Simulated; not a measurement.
# Magnetic state of Ti3Al from several starts

A self-consistent run ends on one state, which hangs on the start. Several orders of Ti3Al are therefore started and their energies compared.

Program: an electronic-structure code. Level of theory: LDA; plane-wave spin-polarised DFT, collinear, default PAW files, self-consistent single point. Results are calculated unless marked as measured.

## Step 1: Starting point

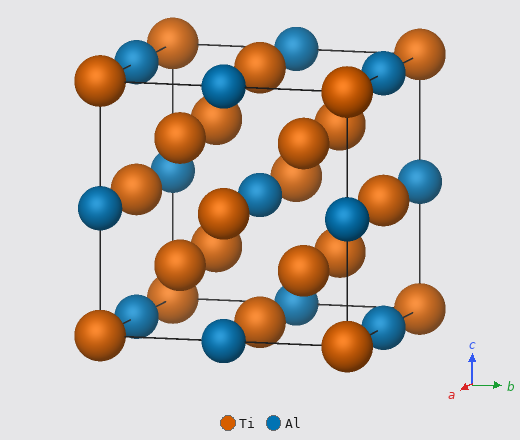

The starting structure, seen slightly off an axis (titanium orange, aluminium blue). This picture shows the conventional cell, with its axes. Some periodic images of atoms are drawn too.

## Step 2: Start 1: ferro +++

The first start has every moment pointing the same way.

File input.yaml:

```yaml
crystal:
  lattice:
    - [0.0, 3.231781, 3.231781]
    - [3.231781, 0.0, 3.231781]
    - [3.231781, 3.231781, 0.0]
  atoms:
    - { symbol: Ti, position: [0.75, 0.75, 0.75], spin: 1.0 }
    - { symbol: Ti, position: [0.25, 0.25, 0.25], spin: 1.0 }
    - { symbol: Ti, position: [0.0, 0.0, 0.0], spin: 1.0 }
    - { symbol: Al, position: [0.5, 0.5, 0.5] }
magnetization:
  spin_polarized: true
kpoints:
  mp_grid: { grid: [12, 12, 12] }
hamiltonian:
  xc: lda
scf:
  occupations: { method: fermi_dirac, width: 0.1 }
checkpoint:
  write: ground.run
  compress: false
  write_wavefunctions: false
  write_every: 100000
```

Started as:

```sh
> dft run input.yaml --threads 2 --pin off --max-ram 5120MiB --backend cpu --events-out ev --progress --plain --runs-dir out
```

Numbers of over 12 decimals in the logs are rounded to 6 here.

Output:

```text
Engine: dft, aarch64-unknown-linux-gnu
Pseudopotentials: kind: paw
Pseudopotential: Ti, paw, valence charge 12, recommended cutoff 420 eV (normal), Ti.paw
Pseudopotential: Al, paw, valence charge 3, recommended cutoff 420 eV (normal), Al.paw
Functional definition: SPW92
  exchange = slater_x
  correlation = pw_c
Crystal: 4 atoms, lattice volume = 67.508 Å³
Basis set: ecut = 420 eV, 1363 PW (Γ)
Bands: 26, of which v1, the nominal top of the filled ones, is band 20 counted from 1 (19 counted from 0)
Symmetry: 48 space group operations
Space group: Fm-3m (ITA 225), of the structure as read, at distance tolerance 4.1e-5 Å
Magnetic group: BNS 225.116 (UNI 1618), of the structure as read, at distance tolerance 4.1e-5 Å
k-points: 72 of 1728
Non-local potential: Ti, projectors of the file, l = 0: 3, l = 1: 2, l = 2: 3, l = 3: 1
Non-local potential: Al, projectors of the file, l = 0: 2, l = 1: 2, l = 2: 1
PAW form: soft (Blöchl's): semilocal exchange-correlation on the pseudo side does not see the compensation charge
PAW frozen core: Ti, regenerated for the run's functional, and the local potential with it (the file was generated under x = pbe(κ = 0.804, μ = 0.219515), c = pbe(β = 0.066725))
PAW frozen core: Al, regenerated for the run's functional, and the local potential with it (the file was generated under x = pbe(κ = 0.804, μ = 0.219515), c = pbe(β = 0.066725))
PAW one-centre angular grid: Ti, 590 points (default); XC on 64 Gauss nodes
PAW one-centre angular grid: Al, 110 points (default); XC on 64 Gauss nodes
Initial density: superposition of atomic densities (chi_scale 0.1, normalization cell)
Starting moments: Σ|m| = 3 μB on 3 of 4 sites
Initial wavefunctions: pseudopotential atomic-orbital guess
Functional: x = slater, c = lda
SCF iter   1: F=—  HF=-7865.285366 eV  |F-HF|=—  |Δ(HF+E_count)|=         —  Δρ=5.66e-2 (↑5.66e-2 ↓1.94e-2)  dr2=1.69e0  dr2_m=7.41e-1  M=1.024 μB ∫|m|=1.098 μB  β_m=0.30  ethr=3.10e-3  ⟨swp⟩=4.9  Hψ=13913  notcnv=0
Mixer restart at iter 1: flushing history
preconditioner: auto → Kerker (q_TF=auto, 2.490 Å⁻¹)  [metal: Δε(μ)=0.006 eV  Ē_g=3.894 eV  σ=0.100 eV  W_gap=0.01  n_scr=14 (ndim 8)  ℏωp=17.5 eV  f_vac=0.000  D(μ)=6.13/eV (n_scr^D=64)]
spin=Collinear: Kerker preconditioning applied to the charge; magnetization (m = ρ↑ − ρ↓) channel mixes plain (no charge-response kernel on spin).
SCF iter   2: F=—  HF=-7864.430101 eV  |F-HF|=—  |Δ(HF+E_count)|=   8.55e-1  Δρ=3.60e-2 (↑3.60e-2 ↓1.63e-2)  dr2=5.71e-1  dr2_m=3.61e-1  M=1.055 μB ∫|m|=1.113 μB  β_m=0.55  ethr=3.10e-3  ⟨swp⟩=2.1  Hψ=5946  notcnv=0
SCF iter   3: F=—  HF=-7864.315522 eV  |F-HF|=—  |Δ(HF+E_count)|=   1.15e-1  Δρ=7.86e-3 (↑5.89e-3 ↓7.86e-3)  dr2=5.56e-2  dr2_m=2.19e-2  M=0.992 μB ∫|m|=1.019 μB  β_m=0.77  ethr=1.46e-3  ⟨swp⟩=3.0  Hψ=6495  notcnv=0
SCF iter   4: F=—  HF=-7864.377442 eV  |F-HF|=—  |Δ(HF+E_count)|=   6.19e-2  Δρ=9.70e-4 (↑9.70e-4 ↓9.63e-4)  dr2=2.55e-3  dr2_m=1.25e-4  M=0.882 μB ∫|m|=0.895 μB  β_m=0.89  ethr=1.42e-4  ⟨swp⟩=2.1  Hψ=6264  notcnv=0
SCF iter   5: F=—  HF=-7864.379103 eV  |F-HF|=—  |Δ(HF+E_count)|=   1.66e-3  Δρ=6.70e-4 (↑6.70e-4 ↓3.88e-4)  dr2=4.36e-4  dr2_m=1.17e-4  M=0.850 μB ∫|m|=0.861 μB  β_m=0.94  ethr=6.53e-6  ⟨swp⟩=2.5  Hψ=7084  notcnv=0
SCF iter   6: F=—  HF=-7864.379105 eV  |F-HF|=—  |Δ(HF+E_count)|=   2.02e-6  Δρ=4.23e-4 (↑4.06e-4 ↓4.23e-4)  dr2=2.27e-4  dr2_m=4.87e-5  M=0.828 μB ∫|m|=0.839 μB  β_m=0.89  ethr=1.12e-6  ⟨swp⟩=2.9  Hψ=7356  notcnv=0
SCF iter   7: F=—  HF=-7864.379267 eV  |F-HF|=—  |Δ(HF+E_count)|=   1.62e-4  Δρ=3.64e-4 (↑3.64e-4 ↓2.28e-4)  dr2=2.47e-5  dr2_m=5.30e-5  M=0.816 μB ∫|m|=0.826 μB  β_m=0.95  ethr=5.82e-7  ⟨swp⟩=2.9  Hψ=7481  notcnv=0
SCF iter   8: F=—  HF=-7864.379293 eV  |F-HF|=—  |Δ(HF+E_count)|=   2.60e-5  Δρ=2.12e-4 (↑1.61e-4 ↓2.12e-4)  dr2=7.81e-6  dr2_m=2.01e-5  M=0.788 μB ∫|m|=0.798 μB  β_m=0.97  ethr=6.34e-8  ⟨swp⟩=2.0  Hψ=6526  notcnv=0
SCF iter   9: F=—  HF=-7864.379292 eV  |F-HF|=—  |Δ(HF+E_count)|=   1.28e-6  Δρ=1.54e-4 (↑1.54e-4 ↓6.60e-5)  dr2=4.59e-5  dr2_m=1.35e-6  M=0.744 μB ∫|m|=0.753 μB  β_m=0.99  ethr=2.00e-8  ⟨swp⟩=2.6  Hψ=7261  notcnv=0
SCF iter  10: F=—  HF=-7864.379307 eV  |F-HF|=—  |Δ(HF+E_count)|=   1.56e-5  Δρ=2.41e-5 (↑2.13e-5 ↓2.41e-5)  dr2=8.77e-7  dr2_m=1.71e-7  M=0.741 μB ∫|m|=0.750 μB  β_m=0.99  ethr=2.00e-8  ⟨swp⟩=2.0  Hψ=6588  notcnv=0
SCF iter  11: F=—  HF=-7864.379307 eV  |F-HF|=—  |Δ(HF+E_count)|=   1.98e-7  Δρ=9.87e-6 (↑9.87e-6 ↓8.80e-6)  dr2=3.42e-7  dr2_m=2.94e-9  M=0.738 μB ∫|m|=0.747 μB  β_m=1.00  ethr=2.25e-9  ⟨swp⟩=3.0  Hψ=7441  notcnv=0
SCF iter  12: F=—  HF=-7864.379307 eV  |F-HF|=—  |Δ(HF+E_count)|=   1.70e-7  Δρ=3.48e-6 (↑3.48e-6 ↓3.06e-6)  dr2=3.92e-8  dr2_m=4.01e-10  M=0.738 μB ∫|m|=0.747 μB  β_m=0.96  ethr=8.76e-10  ⟨swp⟩=2.0  Hψ=4540  notcnv=0
SCF iter  13: F=—  HF=-7864.379307 eV  |F-HF|=—  |Δ(HF+E_count)|=   9.67e-9  Δρ=6.19e-7 (↑2.50e-7 ↓6.19e-7)  dr2=4.27e-10  dr2_m=5.84e-11  M=0.737 μB ∫|m|=0.746 μB  β_m=0.94  ethr=1.01e-10  ⟨swp⟩=2.1  Hψ=4909  notcnv=0
SCF iter  14: F=-7864.379307 eV  HF=-7864.379307 eV  |F-HF|=5.00e-11  |Δ(HF+E_count)|=  3.73e-11  Δρ=1.40e-7 (↑1.40e-7 ↓1.15e-7)  dr2=5.77e-11  dr2_m=2.48e-12  M=0.737 μB ∫|m|=0.746 μB  ethr=1.09e-12  ⟨swp⟩=1.0  Hψ=10676  notcnv=0
SCF 1 converged in 14 iterations: F = -7864.379307 eV  dr2 = 5.77e-11
  greatest PAW one-centre occupation: 0.999 electrons in one spin orbital (limit 2), on the Ti atom at site 2 (counted from 0), in its partial waves of l = 0
SCF converged after 14 iterations
Magnetization: 0.7373 μB (19.8687 up, 19.1313 down)
Absolute magnetization: 0.7461 μB (∫|ρ↑−ρ↓|, with the PAW one-centre terms)
Spin contamination: 0.0131 ħ² per cell (⟨S²⟩ above its minimum at these occupations)
Per-site moments (μB) at R_I (Å): [(0.095305, 1.154507), (0.095305, 1.154507), (0.374834, 1.154507), (-0.00389133, 1.154507)]
Free energy (F): -7864.379307 eV
Harris-Foulkes:  -7864.379307 eV  (|F-HF|=5.00e-11)
Internal energy: -7864.149713 eV  (E = F + TS)
E sigma→0 (E₀):  -7864.264510 eV
Entropy (-TS):   -0.229594 eV (-57.399 meV/atom)
Fermi energy:    11.660683 eV
--- Per-component energies (eV) ---
  E_band       = -494.056218
  E_kinetic    = 840.408342
  E_local      = -2834.501208  (includes V_loc(G=0)·N_el)
  E_nonlocal   = 48.799024
  E_hartree    = 1182.564720
  E_xc         = -328.835448
  E_vxc        = -393.593602  (∫ρ·V_xc dr)
  E_paw        = -3441.223126  (= ΣΔE_a)
  E_vpaw       = -520.298515  (= ΣTr[D̂ρ^β])
  E_aug_tail   = 0.000307  (compensation charges beyond the density's cutoff)
  E_ewald      = -3332.395894
  E_core_change = 1.033568  (= ΣΔE_core)
  E_smearing   = -0.229594  (= −TS)
  E_closure    = -0.000000  (closes the sum)
  Σ components = -7864.379307   (vs F -7864.379307, Δ=0.00e0)
```

Elapsed: 9.6 s, on 2 threads of Arm Neoverse V2, shared host; peak memory 0.49 GiB; 18 s of CPU time.

Site moment by atom:

```tsv
atom	site moment (μB)
Ti1	0.095
Ti2	0.095
Ti3	0.375
Al4	-0.004
```

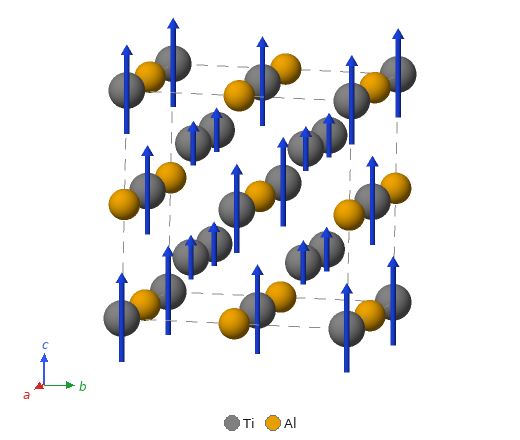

Site moment as arrows, the longest 0.375 μB. Up and down stand for the sign. Arrows give size and sign along the axis of quantisation, drawn up and down the page. Each arrow also spans its atom, so small moments look longer than they are. Some periodic images of atoms are drawn too.

The run ends ferromagnetic, with moments up to 0.375 μB; some typed moments fell under 0.15 μB.

## Step 3: Run 2 (antiferro q=(0,0,1/2) +−−+−+)

Wavevectors q are in fractions of the reciprocal vectors of the first cell as typed.

Opposed moments come next; the k mesh has the same density, so that energies compare.

The cell is doubled to 8 atoms to hold this order.

input.yaml, the sections that differ from step 2:

```yaml
crystal:
  lattice:
    - [0.0, 3.231781, 3.231781]
    - [3.231781, 0.0, 3.231781]
    - [6.463562, 6.463562, 0.0]
  atoms:
    - { symbol: Ti, position: [0.75, 0.75, 0.375], spin: 1.0 }
    - { symbol: Ti, position: [0.75, 0.75, 0.875], spin: -1.0 }
    - { symbol: Ti, position: [0.25, 0.25, 0.125], spin: -1.0 }
    - { symbol: Ti, position: [0.25, 0.25, 0.625], spin: 1.0 }
    - { symbol: Ti, position: [0.0, 0.0, 0.0], spin: -1.0 }
    - { symbol: Ti, position: [0.0, 0.0, 0.5], spin: 1.0 }
    - { symbol: Al, position: [0.5, 0.5, 0.25] }
    - { symbol: Al, position: [0.5, 0.5, 0.75] }
kpoints:
  mp_grid: { grid: [12, 12, 6] }
# magnetization, hamiltonian, scf, checkpoint: as in step 2
```

Output:

```text
[...]
Crystal: 8 atoms, lattice volume = 135.016 Å³
Basis set: ecut = 420 eV, 2671 PW (Γ)
Bands: 51, of which v1, the nominal top of the filled ones, is band 39 counted from 1 (38 counted from 0)
Symmetry: 12 space group operations
[...]
k-points: 98 of 864
[...]
Starting moments: Σ|m| = 6 μB on 6 of 8 sites
Starting magnetic order: antiferromagnet; a translation exchanges its spin sublattices: spin-degenerate at every k-point
[...]
SCF iter   1: F=—  HF=-15730.553234 eV  |F-HF|=—  |Δ(HF+E_count)|=         —  Δρ=4.36e-2 (↑4.36e-2 ↓4.36e-2)  dr2=3.34e0  dr2_m=1.63e0  M=0.000 μB ∫|m|=1.737 μB  β_m=0.30  ethr=3.10e-3  ⟨swp⟩=5.9  Hψ=20189  notcnv=0
[...]
SCF iter  16: F=-15728.756849 eV  HF=-15728.756849 eV  |F-HF|=3.46e-9  |Δ(HF+E_count)|=  9.53e-10  Δρ=6.24e-7 (↑6.24e-7 ↓6.24e-7)  dr2=3.64e-9  dr2_m=9.94e-13  M=0.000 μB ∫|m|=0.000 μB  ethr=5.72e-12  ⟨swp⟩=1.0  Hψ=12273  notcnv=0
SCF 1 converged in 16 iterations: F = -15728.756849 eV  dr2 = 3.64e-9
[...]
the search or the solves at the SCF's close seem to have found levels that the self-consistency loop had missed (the run counts 2). By its estimate they hold under 1e-12 electrons; where the run keeps them, the occupations were computed again with them
WARN: the starting moments were not kept: the SCF closed with an absolute magnetisation of 5.8e-5 μB, where they sum to 6 μB in size (6 sites). That is at most 0.1 of that sum. Measured as dr2_m measures the in/out step, that magnetisation stands 3.3e-10 eV from none, at or under the dr2_threshold of 1.0e-7 eV: it is no larger than a step whose dr2_m would equal this threshold. The system may hold no moment; this SCF [...]
SCF converged after 16 iterations
Magnetization: 0.0000 μB (39.0000 up, 39.0000 down)
Absolute magnetization: 0.0001 μB (∫|ρ↑−ρ↓|, with the PAW one-centre terms)
[...]
Per-site moments (μB) at R_I (Å): [(1.9672536160773033e-6, 1.154507), (-1.9672536160773003e-6, 1.154507), (-1.967253616077304e-6, 1.154507), (1.967253616077302e-6, 1.154507), (-1.627863748518622e-5, 1.154507), (1.627863748518622e-5, 1.154507), (0, 1.154507), (0, 1.154507)]
Free energy (F): -15728.756849 eV
[...]
Internal energy: -15728.272694 eV  (E = F + TS)
E sigma→0 (E₀):  -15728.514771 eV
Entropy (-TS):   -0.484155 eV (-60.519 meV/atom)
Fermi energy:    11.659338 eV
[...]
--- Band table (eV; the first three rows and the last of 196) ---
  k-point 0 ↑: bands = [... 35 lower, 11.3553, 11.3553, 11.6273, 11.6273, 11.6945, 11.6945, 11.6945, 12.4337, ... 8 higher]
  k-point 1 ↑: bands = [... 35 lower, 11.2952, 11.2952, 11.5980, 11.5980, 11.6441, 11.6777, 11.6777, 12.6205, ... 8 higher]
  k-point 2 ↑: bands = [... 35 lower, 11.1036, 11.1461, 11.4743, 11.5711, 11.5711, 11.6356, 11.6356, 12.9545, ... 8 higher]
  k-point 97 ↓: bands = [... 35 lower, 11.2884, 11.6111, 11.6111, 11.8707, 11.8707, 12.1748, 12.1748, 12.3247, ... 8 higher]
```

Wall time 1.8 min (2 threads); peak memory 1.4 GiB.

The site moment vanishes on all atoms.

The run ends non-magnetic by the rule used here (no moment over 0.15 μB; the largest is 0.000), 0.221 meV an atom above the first run in free energy.

## Step 4: Order 3, typed as antiferro q=(0,1/2,1/2) +−−++−

The density is converged from the given moments; the state reached depends on that start.

The cell is doubled to 8 atoms to hold this order.

This run holds the same structure in another cell (b 4.570 → 9.141 Å, c 9.141 → 7.916 Å, α 60.0 → 30.0°, β 60.0 → 54.7°).

input.yaml, the sections that differ from step 3:

```yaml
crystal:
  lattice:
    - [0.0, 3.231781, 3.231781]
    - [6.463562, 0.0, 6.463562]
    - [6.463562, 3.231781, 3.231781]
  atoms:
    - { symbol: Ti, position: [0.75, 0.0, 0.75], spin: 1.0 }
    - { symbol: Ti, position: [0.75, 0.5, 0.75], spin: -1.0 }
    - { symbol: Ti, position: [0.25, 0.0, 0.25], spin: -1.0 }
    - { symbol: Ti, position: [0.25, 0.5, 0.25], spin: 1.0 }
    - { symbol: Ti, position: [0.0, 0.0, 0.0], spin: 1.0 }
    - { symbol: Ti, position: [0.0, 0.5, 0.0], spin: -1.0 }
    - { symbol: Al, position: [0.5, 0.0, 0.5] }
    - { symbol: Al, position: [0.5, 0.5, 0.5] }
kpoints:
  mp_grid: { grid: [12, 6, 12] }
# magnetization, hamiltonian, scf, checkpoint: as in step 3
```

Output:

```text
[...]
Crystal: 8 atoms, lattice volume = 135.016 Å³
Basis set: ecut = 420 eV, 2661 PW (Γ)
Bands: 51, of which v1, the nominal top of the filled ones, is band 39 counted from 1 (38 counted from 0)
Symmetry: 8 space group operations
[...]
k-points: 100 of 864 (time reversal used)
[...]
Starting moments: Σ|m| = 6 μB on 6 of 8 sites
[...]
k-point 0 ↑: bands = [... 35 lower, 11.1011, 11.5551, 11.5551, 11.5553, 11.6945, 11.6945, 11.6945, 12.7855, ... 8 higher]
  k-point 1 ↑: bands = [... 35 lower, 11.1524, 11.4039, 11.6118, 11.6441, 11.6777, 11.6777, 11.7087, 12.6799, ... 8 higher]
  k-point 2 ↑: bands = [... 35 lower, 11.2750, 11.2838, 11.4743, 11.6356, 11.6356, 11.7002, 11.8874, 12.5313, ... 8 higher]
  k-point 99 ↓: bands = [... 35 lower, 11.4004, 11.4004, 11.4004, 11.7329, 11.7329, 12.2821, 12.2821, 12.2821, ... 8 higher]
[key lines of the parts left out:]
SCF converged after 14 iterations
Magnetization: 0.0000 μB (39.0000 up, 39.0000 down)
Free energy (F): -15728.756849 eV
Fermi energy:    11.659345 eV
```

Wall time 2.5 min (2 threads); peak memory 1.3 GiB; 4.9 min of CPU time.

The site moment vanishes on all atoms.

The run ends non-magnetic by the rule used here (no moment over 0.15 μB; the largest is 0.000), 0.221 meV an atom above the first run in free energy.

## Step 5: Order 4, typed as antiferro q=(0,1/2,1/2) +−+−+−

The density is converged from the given moments; the state reached depends on that start.

The cell is doubled to 8 atoms to hold this order.

Edit input.yaml of step 4 so:

```diff
@@ -8,4 +8,4 @@
     - { symbol: Ti, position: [0.75, 0.5, 0.75], spin: -1.0 }
-    - { symbol: Ti, position: [0.25, 0.0, 0.25], spin: -1.0 }
-    - { symbol: Ti, position: [0.25, 0.5, 0.25], spin: 1.0 }
+    - { symbol: Ti, position: [0.25, 0.0, 0.25], spin: 1.0 }
+    - { symbol: Ti, position: [0.25, 0.5, 0.25], spin: -1.0 }
     - { symbol: Ti, position: [0.0, 0.0, 0.0], spin: 1.0 }
```

Output:

```text
[...]
Crystal: 8 atoms, lattice volume = 135.016 Å³
Basis set: ecut = 420 eV, 2661 PW (Γ)
Bands: 51, of which v1, the nominal top of the filled ones, is band 39 counted from 1 (38 counted from 0)
[... 1 set-up line as in the run before ...]
[...]
k-points: 172 of 864
[...]
Starting moments: Σ|m| = 6 μB on 6 of 8 sites
[...]
k-point 0 ↑: bands = [... 35 lower, 11.1011, 11.5551, 11.5551, 11.5553, 11.6945, 11.6945, 11.6945, 12.7855, ... 8 higher]
  k-point 1 ↑: bands = [... 35 lower, 11.1524, 11.4039, 11.6118, 11.6441, 11.6777, 11.6777, 11.7087, 12.6799, ... 8 higher]
  k-point 2 ↑: bands = [... 35 lower, 11.2750, 11.2838, 11.4743, 11.6356, 11.6356, 11.7002, 11.8874, 12.5313, ... 8 higher]
  k-point 171 ↓: bands = [... 35 lower, 11.3055, 11.4767, 11.4767, 11.5771, 11.5771, 11.9665, 11.9665, 12.4083, ... 8 higher]
[key lines of the parts left out:]
SCF converged after 14 iterations
Magnetization: 0.0000 μB (39.0000 up, 39.0000 down)
Free energy (F): -15728.756849 eV
Fermi energy:    11.659343 eV
```

Run time: 2.5 min. Hardware: 2 threads; peak memory 2.2 GiB.

The run ends non-magnetic by the rule used here (no moment over 0.15 μB; the largest is 0.000), 0.221 meV an atom above the first run in free energy.

## Step 6: Order 5, typed as antiferro q=(0,0,1/2) +−+−+−

This order needs a doubled cell of 8 atoms.

input.yaml, the sections that differ from step 5:

```yaml
crystal:
  lattice:
    - [0.0, 3.231781, 3.231781]
    - [3.231781, 0.0, 3.231781]
    - [6.463562, 6.463562, 0.0]
  atoms:
    - { symbol: Ti, position: [0.75, 0.75, 0.375], spin: 1.0 }
    - { symbol: Ti, position: [0.75, 0.75, 0.875], spin: -1.0 }
    - { symbol: Ti, position: [0.25, 0.25, 0.125], spin: 1.0 }
    - { symbol: Ti, position: [0.25, 0.25, 0.625], spin: -1.0 }
    - { symbol: Ti, position: [0.0, 0.0, 0.0], spin: 1.0 }
    - { symbol: Ti, position: [0.0, 0.0, 0.5], spin: -1.0 }
    - { symbol: Al, position: [0.5, 0.5, 0.25] }
    - { symbol: Al, position: [0.5, 0.5, 0.75] }
kpoints:
  mp_grid: { grid: [12, 12, 6] }
# magnetization, hamiltonian, scf, checkpoint: as in step 5
```

Output:

```text
[...]
Crystal: 8 atoms, lattice volume = 135.016 Å³
Basis set: ecut = 420 eV, 2671 PW (Γ)
Bands: 51, of which v1, the nominal top of the filled ones, is band 39 counted from 1 (38 counted from 0)
Symmetry: 6 space group operations
[...]
k-points: 98 of 864 (time reversal used)
[...]
Starting moments: Σ|m| = 6 μB on 6 of 8 sites
[...]
k-point 0 ↑: bands = [... 35 lower, 11.3553, 11.3553, 11.6273, 11.6273, 11.6945, 11.6945, 11.6945, 12.4337, ... 8 higher]
  k-point 1 ↑: bands = [... 35 lower, 11.2952, 11.2952, 11.5980, 11.5980, 11.6441, 11.6777, 11.6777, 12.6205, ... 8 higher]
  k-point 2 ↑: bands = [... 35 lower, 11.1036, 11.1461, 11.4743, 11.5711, 11.5711, 11.6356, 11.6356, 12.9545, ... 8 higher]
  k-point 97 ↓: bands = [... 35 lower, 11.2884, 11.6111, 11.6111, 11.8707, 11.8707, 12.1748, 12.1748, 12.3247, ... 8 higher]
[key lines of the parts left out:]
SCF converged after 16 iterations
Magnetization: 0.0000 μB (39.0000 up, 39.0000 down)
Free energy (F): -15728.756849 eV
Fermi energy:    11.659345 eV
```

Elapsed: 3.1 min, on 2 threads; peak memory 1.3 GiB; 6.1 min of CPU time.

The run ends non-magnetic by the rule used here (no moment over 0.15 μB; the largest is 0.000), 0.221 meV an atom above the first run in free energy.

## Step 7: Ranking

Lowest of the starts tried; no proof of the ground state; magnetic atoms are those with over 0.1 μB in the lowest state with moments; «order kept» is no where a typed moment turned over or fell under 0.15 μB. Ranking, by row:

```tsv
typed order	final state	order kept	energy over the lowest (meV an atom)	energy (meV a magnetic atom)	largest moment (μB)	net moment (μB a cell)	atoms
ferro +++	ferromagnetic	no	0	0	0.375	0.737	4
antiferro q=(0,1/2,1/2) +-+-+-	non-magnetic	no	0.221	0.883	0	0	8
antiferro q=(0,1/2,1/2) +--++-	non-magnetic	no	0.221	0.883	0	0	8
antiferro q=(0,0,1/2) +-+-+-	non-magnetic	no	0.221	0.883	0	0	8
antiferro q=(0,0,1/2) +--+-+	non-magnetic	no	0.221	0.883	0	0	8
```

## Step 8: What came out

- lowest state found: ferromagnetic (typed ferro +++)
- largest site moment in that state: 0.375 μB
- net moment a cell in that state: 0.74 μB
- next state: non-magnetic, 0.883 meV a magnetic atom higher

In words: Of the runs that finished, the ferromagnetic state from the start «ferro +++» lies lowest, with moments up to 0.375 μB, 0.88 meV a magnetic atom below the next, a non-magnetic state. That difference is the free energy gained by forming the moments at this smearing; at zero width it is larger. These are free energies at a smearing of 0.1 eV; extrapolated to zero width the step to the next state is 7.12 meV a magnetic atom.

To bear in mind: Only free energies at a smearing of 0.1 eV are compared; with states at the Fermi level the differences shift at zero width. Only 2 distinct collinear end states were compared; further patterns, canted and longer-period orders are not in the ranking. The cell is a computed entry of a database, at its computed volume; whether it is the phase that this substance takes at low temperature was not checked, so the results belong to this structure alone.

[Logs and program files are shortened in this print: banners, set-up blocks, solver, clock and traceback lines can be left out without a mark of their own.]

[Logs are printed without paths, hosts, clocks, repeated set-up lines and the standing remarks that a program may print on its own settings, such as how far it seeks lower states.]

[Hosts, paths, dates, database ids (printed as entryN), source tags and the programs' standing remarks are cut or masked in the printed files.]

[Where a cell is said to come from a database of computed structures, the database is the Materials Project.]
